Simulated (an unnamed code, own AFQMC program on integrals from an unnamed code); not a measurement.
# SiC (singlet): AFQMC on the coupled-cluster ladder at distance Si1–C2 = 3.594 Å, 6-31G, part 2 of 3

unnamed code, Gaussian basis, and an in-house AFQMC program on its integrals; all values are calculated; 6-31G, frozen cores.

**12. CCSDT(Q) on RHF**

in.yaml reads:

```yaml
crystal:
  periodic: [false, false, false]
  atoms:
    - {symbol: Si, position_ang: [0.000000, 0.000000, 0.000000]}
    - {symbol: C, position_ang: [0.000000, 0.000000, 3.594000]}
basis:
  gaussian: {orbitals: 6-31G}
magnetization: {spin_polarized: false}
correlation: {method: ccsdt_q, electrons: outside_noble_gas}
```

The run is started by

```console
> dft run in.yaml --threads 1 --pin off --events-out ev --progress --plain --max-ram 1382MiB
```

The program printed (excerpt; [...] marks lines left out):

```text
Functional definition: HF
  name "HF"
  cite "Fock, Z. Phys. 61, 126 (1930) doi:10.1007/BF01340294"
  parent pbe
[...]
442 factors; integrals over basis functions are off by at most 4.2e-8 eV
[...]
mean field -8880.86480000 eV, -326.3657617337 hartree, gradient 4.4e-6 eV, S^2 0.000000; 23 other end points of the search recorded, 0 dependent functions left out; unrestricted orbitals would lower it
[...]
second order -9.06853139 eV of doubles, -0.00000000 eV of singles
cycle   1  -5.42880185 eV  change    -1.1e0 eV  update   1.4e-1
[...]
cycle  38  -9.01892020 eV  change    9.6e-8 eV  update   3.2e-7
perturbative correction 0.70716089 eV, 0.0259876835 hartree
WARN: the results are in doubt because among natural orbitals full CI differs from the method by -0.281 eV
Total energy: -8886.11165313 eV, -326.5585800299 hartree
In doubt: among natural orbitals full CI differs from the method by -0.281 eV
```

It took 20 s on 1 thread of Intel Xeon at 2.50GHz (Skylake/Cascade Lake), shared host.

From the report: correlation -8.3118 eV; T1 0.050; largest double amplitude 0.85. The program marks this result as in doubt; its last lines say why.

**13. CCSDTQ on RHF**

Changes to in.yaml since step 12:

```diff
@@ -8,2 +8,2 @@
 magnetization: {spin_polarized: false}
-correlation: {method: ccsdt_q, electrons: outside_noble_gas}
+correlation: {method: ccsdtq, electrons: outside_noble_gas}
```

The command is unchanged.

The program printed (excerpt; [...] marks lines left out):

```text
Functional definition: HF
  name "HF"
  cite "Fock, Z. Phys. 61, 126 (1930) doi:10.1007/BF01340294"
  parent pbe
[...]
442 factors; integrals over basis functions are off by at most 4.2e-8 eV
[...]
mean field -8880.86480000 eV, -326.3657617337 hartree, gradient 4.4e-6 eV, S^2 0.000000; 23 other end points of the search recorded, 0 dependent functions left out; unrestricted orbitals would lower it
[...]
reference -8877.79989383 eV, -326.2531285094 hartree; 4, 4 occupied and 12, 12 virtual orbitals, 442 factors
second order -9.06853139 eV of doubles, -0.00000000 eV of singles
cycle   1  -5.42880070 eV  change    -1.1e0 eV  update   1.5e-1
[...]
cycle  88  -8.69198107 eV  change    4.7e-8 eV  update   1.4e-7
WARN: these amplitudes may be one of several solutions (largest doubles amplitude 0.86, level shift 7.91 eV)
Total energy: -8886.49187490 eV, -326.5725529220 hartree
```

Run time: 59 s. Hardware: 1 thread of Intel Xeon at 2.50GHz (Skylake/Cascade Lake), shared host.

From the report: correlation -8.6920 eV; T1 0.046; largest double amplitude 0.86. The report flags that the cluster equations may have other roots.

**14. Phaseless AFQMC, CISD trial on RHF**

It reads the integrals that the CCSD(T) run on this determinant wrote.

The run is started by

```console
> afqmc ham --method phaseless --trial cisd --walkers 200 --populations 1 --least-time 40 --time-step 0.005 --steps-per-block 50 --equilibration-blocks 40 --max-blocks 300 --target-error 0.00068 --factor-cut 1e-05 --seed 7778 --release-times 0.24,0.51,0.99,1.62,2.4 --release-step 0.03 --release-every 4 --taylor-order 6
```

The program printed:

```text
orbitals 16  electrons 4 4  factors 76 of 267
reference energy -326.25312694 Eh
CCSD correlation -0.31689860 Eh in 20 cycles, weight of the determinant in the CISD state 0.3901
energy of the start -326.570026 Eh
 block  time / (1/Eh)  mean weight  energy / Eh
     1     0.250  1.0000  -326.555136
     2     0.500  1.0004  -326.547130
     3     0.750  1.0000  -326.542606
     4     1.000  0.9998  -326.538131
     5     1.250  1.0005  -326.536325
     6     1.500  0.9996  -326.537272
     7     1.750  1.0005  -326.539975
     8     2.000  0.9999  -326.538636
     9     2.250  1.0003  -326.541456
    10     2.500  0.9996  -326.546454
    17     4.250  0.9998  -326.550624
    25     6.250  1.0006  -326.543615
    33     8.250  0.9996  -326.533143
    41    10.250  1.0001  -326.550262
    49    12.250  0.9996  -326.548606
    57    14.250  0.9946  -326.542002
    65    16.250  1.0002  -326.534648
    73    18.250  1.0003  -326.554986
    81    20.250  0.9990  -326.549461
    89    22.250  0.9988  -326.539850
    97    24.250  0.9999  -326.525877
   105    26.250  1.0004  -326.536455
   113    28.250  0.9946  -326.542948
   121    30.250  0.9996  -326.530417
   129    32.250  1.0001  -326.557865
   137    34.250  1.0006  -326.524194
   145    36.250  1.0006  -326.543658
   153    38.250  1.0002  -326.552591
   161    40.250  1.0008  -326.544706
   169    42.250  0.9960  -326.522569
   177    44.250  0.9995  -326.533727
   185    46.250  0.9964  -326.534329
   193    48.250  1.0002  -326.519720
   201    50.250  0.9988  -326.520073
   209    52.250  1.0005  -326.529991
   217    54.250  0.9996  -326.528882
   225    56.250  1.0008  -326.560369
   233    58.250  1.0003  -326.520286
   241    60.250  0.9994  -326.522143
   249    62.250  1.0011  -326.541224
   257    64.250  0.9990  -326.512716
   265    66.250  0.9995  -326.535985
   273    68.250  0.9997  -326.540839
   281    70.250  0.9995  -326.532611
   289    72.250  0.9988  -326.532191
   297    74.250  1.0004  -326.520741
   305    76.250  1.0015  -326.543825
   313    78.250  1.0007  -326.538122
   321    80.250  0.9995  -326.528174
   329    82.250  1.0000  -326.531864
   337    84.250  0.9998  -326.557497
blocks merged  error / Eh  count
     1  0.000705  300
     2  0.000851  150
     4  0.001039  75
     8  0.001259  37
    16  0.001320  18
    32  0.001374  9
released: time / (1/Eh)  energy / Eh  error  mean overlap
  0.24  -326.541143  0.001592  1.0009
  0.51  -326.544207  0.001741  1.0021
  0.99  -326.549136  0.002568  1.0088
  1.62  -326.552413  0.002566  1.0209
  2.40  -326.559835  0.003233  1.0346
energy -326.538620 +/- 0.001320 Eh
```

Energy -8885.5685 ± 0.0359 eV. Caveats: constraint bias not in the error; error above the target; large difference.

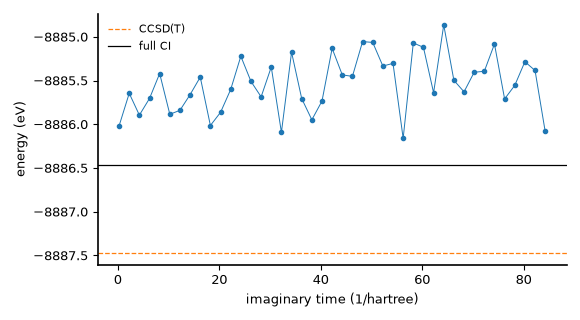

Block energies along the walk.

**15. Phaseless AFQMC, single-determinant trial on RHF**

It reads the integrals that the CCSD(T) run on this determinant wrote.

The run is started by

```console
> afqmc ham --method phaseless --trial hf --walkers 400 --populations 1 --least-time 40 --time-step 0.005 --steps-per-block 20 --equilibration-blocks 160 --max-blocks 600 --target-error 0.00204 --factor-cut 1e-05 --seed 9210 --taylor-order 6
```

The program printed:

```text
orbitals 16  electrons 4 4  factors 76 of 267
reference energy -326.25312694 Eh
CCSD correlation -0.31689860 Eh in 20 cycles, weight of the determinant in the CISD state 0.3901
energy of the start -326.253127 Eh
 block  time / (1/Eh)  mean weight  energy / Eh
     1     0.100  0.9998  -326.275250
     2     0.200  1.0004  -326.293319
     3     0.300  1.0012  -326.310661
     4     0.400  1.0005  -326.333085
     5     0.500  1.0006  -326.347327
     6     0.600  1.0011  -326.357253
     7     0.700  1.0009  -326.363902
     8     0.800  1.0008  -326.370612
     9     0.900  1.0008  -326.376915
    10     1.000  1.0006  -326.391203
    20     2.000  0.9998  -326.448466
    39     3.900  0.9993  -326.546509
    58     5.800  1.0001  -326.513780
    77     7.700  1.0002  -326.478955
    96     9.600  0.9998  -326.458137
   115    11.500  0.9991  -326.477666
   134    13.400  0.9997  -326.488529
   153    15.300  1.0000  -326.498744
   172    17.200  1.0011  -326.481214
   191    19.100  1.0007  -326.461477
   210    21.000  0.9998  -326.469197
   229    22.900  1.0000  -326.446385
   248    24.800  1.0000  -326.467659
   267    26.700  0.9985  -326.446292
   286    28.600  1.0016  -326.524374
   305    30.500  1.0000  -326.414807
   324    32.400  1.0009  -326.436331
   343    34.300  1.0001  -326.481458
   362    36.200  1.0006  -326.477189
   381    38.100  0.9986  -326.440564
   400    40.000  0.9999  -326.424764
   419    41.900  1.0004  -326.450765
   438    43.800  1.0004  -326.510871
   457    45.700  1.0012  -326.426290
   476    47.600  1.0006  -326.457976
   495    49.500  1.0006  -326.438432
   514    51.400  0.9998  -326.446027
   533    53.300  0.9993  -326.479970
   552    55.200  1.0002  -326.471568
   571    57.100  1.0003  -326.477002
   590    59.000  0.9987  -326.454284
   609    60.900  0.9978  -326.448906
   628    62.800  0.9991  -326.443092
   647    64.700  1.0004  -326.434971
   666    66.600  1.0003  -326.462986
   685    68.500  0.9983  -326.467659
   704    70.400  0.9989  -326.531686
   723    72.300  1.0003  -326.450672
   742    74.200  0.9995  -326.449210
blocks merged  error / Eh  count
     1  0.001147  600
     2  0.001506  300
     4  0.001944  150
     8  0.002477  75
    16  0.003081  37
    32  0.003327  18
    64  0.002884  9
energy -326.461156 +/- 0.003327 Eh
```

Energy -8883.4606 ± 0.0905 eV. Caveats: constraint bias not in the error; error above the target; large difference.

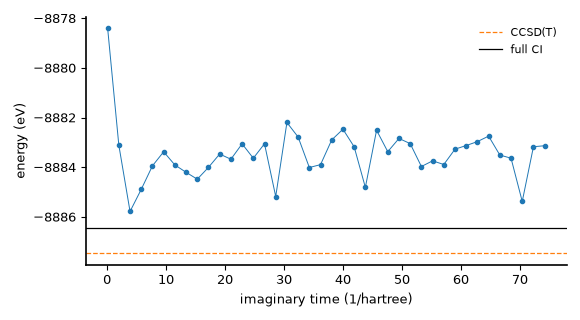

Block energies along the walk.

**16. Phaseless AFQMC, first-order trial on RHF (settings varied)**

It reads the integrals that the CCSD(T) run on this determinant wrote.

The run is started by

```console
> afqmc ham --method phaseless --trial mp1 --walkers 2 --populations 1 --least-time 40 --time-step 0.0025 --steps-per-block 25 --equilibration-blocks 48 --max-blocks 960 --target-error 0.00136 --factor-cut 1e-05 --seed 621 --taylor-order 4
```

The program printed:

```text
orbitals 16  electrons 4 4  factors 76 of 267
reference energy -326.25312694 Eh
CCSD correlation -0.31689860 Eh in 20 cycles, weight of the determinant in the CISD state 0.3901
energy of the start -326.586387 Eh
 block  time / (1/Eh)  mean weight  energy / Eh
     1     0.062  1.0008  -326.582951
     2     0.125  0.9996  -326.584795
     3     0.188  1.0011  -326.584330
     4     0.250  0.9979  -326.550602
     5     0.312  0.9985  -326.571323
     6     0.375  1.0030  -326.578455
     7     0.438  0.9981  -326.589963
     8     0.500  1.0000  -326.549491
     9     0.562  0.9968  -326.571063
    10     0.625  0.9995  -326.583710
    26     1.625  1.0020  -326.569138
    51     3.188  1.0024  -326.552777
    76     4.750  1.0038  -326.598233
   101     6.312  1.0017  -326.739083
   126     7.875  1.0017  -326.680756
   151     9.438  1.0009  -326.524537
   176    11.000  0.9992  -326.393906
   201    12.563  1.0017  -326.488479
   226    14.125  1.0035  -326.494557
   251    15.688  0.9881  -326.350540
   276    17.250  0.9957  -326.590506
   301    18.812  1.0009  -326.686790
   326    20.375  1.0027  -326.598693
   351    21.938  0.9980  -326.288744
   376    23.500  0.9984  -326.414847
   401    25.062  0.9964  -326.453751
   426    26.625  0.9926  -326.391077
   451    28.188  0.9938  -326.228023
   476    29.750  1.0055  -326.454102
   501    31.312  1.0014  -326.439062
   526    32.875  1.0038  -326.361981
   551    34.438  1.0053  -326.522507
   576    36.000  1.0025  -326.506939
   601    37.562  1.0030  -326.621286
   626    39.125  1.0004  -326.599797
   651    40.688  1.0047  -326.390547
   676    42.250  0.9996  -326.511155
   701    43.812  0.9975  -326.439646
   726    45.375  1.0031  -326.291077
   751    46.938  1.0028  -326.353078
   776    48.500  1.0042  -326.470474
   801    50.062  0.9968  -326.403612
   826    51.625  0.9990  -326.486446
   851    53.188  1.0001  -326.518596
   876    54.750  1.0009  -326.510206
   901    56.312  0.9977  -326.429405
   926    57.875  0.9988  -326.440517
   951    59.438  1.0017  -326.501113
   976    61.000  1.0826  -326.491600
  1001    62.562  1.0042  -326.472806
blocks merged  error / Eh  count
     1  0.004269  960
     2  0.005462  480
     4  0.007099  240
     8  0.009028  120
    16  0.011685  60
    32  0.014630  30
    64  0.017306  15
energy -326.478355 +/- 0.014630 Eh
```

Energy -8883.9286 ± 0.3981 eV. The run doesn't count as converged. Caveats: constraint bias not in the error; error not settled; error above the target; large difference.

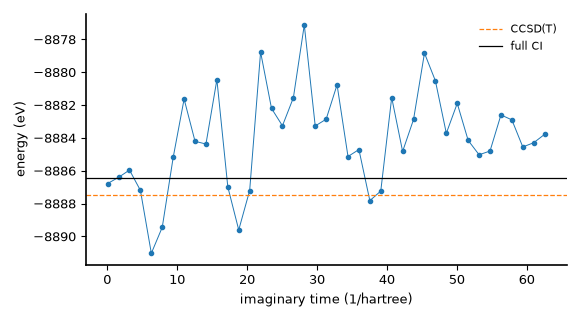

Block energies along the walk.

**17. UHF**

in.yaml reads:

```yaml
crystal:
  periodic: [false, false, false]
  atoms:
    - {symbol: Si, position_ang: [0.000000, 0.000000, 0.000000]}
    - {symbol: C, position_ang: [0.000000, 0.000000, 3.594000]}
basis:
  gaussian: {orbitals: 6-31G}
magnetization: {spin_polarized: true, initial_magnetization: 0}
hamiltonian: {xc: hf}
output: {orbitals: {seedname: orbitals}}
```

The run is started by

```console
> dft run in.yaml --threads 1 --pin off --events-out ev --progress --plain --max-ram 1382MiB
```

The program printed (excerpt; [...] marks lines left out):

```text
Functional definition: HF
  name "HF"
  cite "Fock, Z. Phys. 61, 126 (1930) doi:10.1007/BF01340294"
  parent pbe
[...]
267 factors; integrals over basis functions are off by at most 1.5e-4 eV
[...]
mean field -8884.73490264 eV, -326.5079853825 hartree, gradient 3.2e-6 eV, S^2 2.000877; 10 other end points of the search recorded, 0 dependent functions left out
reference -8884.73490264 eV, -326.5079853825 hartree; 10, 10 occupied and 12, 12 virtual orbitals, 267 factors
Total energy: -8884.73490264 eV, -326.5079853825 hartree
```

Run time: 2.8 s. Hardware: 1 thread of Intel Xeon at 2.50GHz (Skylake/Cascade Lake), shared host.

From the report: ⟨S²⟩ of the determinant 2.001 (pure singlet: 0.00). The determinant is far from a pure spin state, so its energy mixes those of several spin states (harmless only where they are near-degenerate, as at dissociation).

**18. CCSD(T) on UHF**

Changes to in.yaml since step 17:

```diff
@@ -8,3 +8,2 @@
 magnetization: {spin_polarized: true, initial_magnetization: 0}
-hamiltonian: {xc: hf}
-output: {orbitals: {seedname: orbitals}}
+correlation: {method: ccsd_t, electrons: outside_noble_gas, hamiltonian_folder: ham}
```

Launched as before.

The program printed (excerpt; [...] marks lines left out):

```text
Functional definition: HF
  name "HF"
  cite "Fock, Z. Phys. 61, 126 (1930) doi:10.1007/BF01340294"
  parent pbe
[...]
267 factors; integrals over basis functions are off by at most 1.5e-4 eV
[...]
mean field -8884.73490264 eV, -326.5079853825 hartree, gradient 3.2e-6 eV, S^2 2.000877; 46 other end points of the search recorded, 0 dependent functions left out
[...]
6 core orbitals not correlated: weight in the atoms' cores, before any rotation towards them, 1.000 or more for the frozen orbitals, at most 0.000 for the correlated occupied ones
reference -8884.73490264 eV, -326.5079853825 hartree; 4, 4 occupied and 12, 12 virtual orbitals, 267 factors
second order -1.05395388 eV of doubles, -0.00000000 eV of singles
cycle   1  -1.67519460 eV  change   -1.9e-6 eV  update   6.0e-6
perturbative correction -0.01534295 eV, -0.0005638432 hartree
Total energy: -8886.42544020 eV, -326.5701114918 hartree
```

Run time: 19 s. Hardware: 1 thread of Intel Xeon at 2.50GHz (Skylake/Cascade Lake), shared host.

From the report: ⟨S²⟩ of the determinant 2.001 (pure singlet: 0.00); correlation -1.6905 eV; T1 0.008; largest double amplitude 0.12. The determinant is far from a pure spin state, so its energy mixes those of several spin states (harmless only where they are near-degenerate, as at dissociation).

This run also writes the integrals to the folder ham.

(Continued in part 3 of 3.)
